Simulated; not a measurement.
# How the atoms sit in KTaF₆

KTaF₆, tetragonal, space group P4₂/mcm (No. 132); a = 5.284 Å and c = 9.816 Å. Cell and atoms were relaxed with PBEsol.

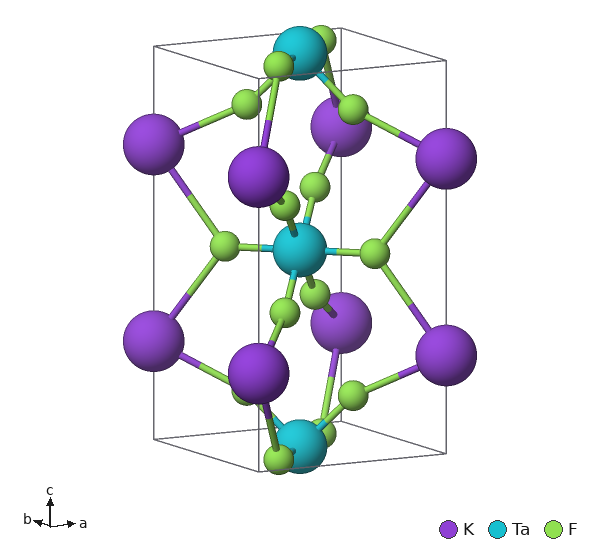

An atom on a face belongs half to this cell, one on an edge a quarter and one at a corner an eighth, since the neighbouring cells share it. That gives:

| element | place | drawn | share of each | atoms |
| --- | --- | --- | --- | --- |
| K | on an edge | 8 | 1/4 | 2 |
| Ta | on a face | 2 | 1/2 | 1 |
| Ta | inside | 1 | 1 | 1 |
| F | on a face | 4 | 1/2 | 2 |
| F | inside | 10 | 1 | 10 |

So the cell holds 2 K, 2 Ta and 12 F, which is two formula units of KTaF₆.

Its volume is 274.12 Å³ and the atoms in it weigh 668.07 u, so the density is 668.07 × 1.6605 / 274.12 = 4.05 g/cm³.

The structure is taken as given: this run doesn't tell whether it is the form that the compound takes at room conditions.

Run time: 38 s on 4 threads of Arm Neoverse V2, shared host (cell relaxation, PBEsol, KTaF6, 16 atoms, k-mesh 5×5×3, cutoff 420 eV).
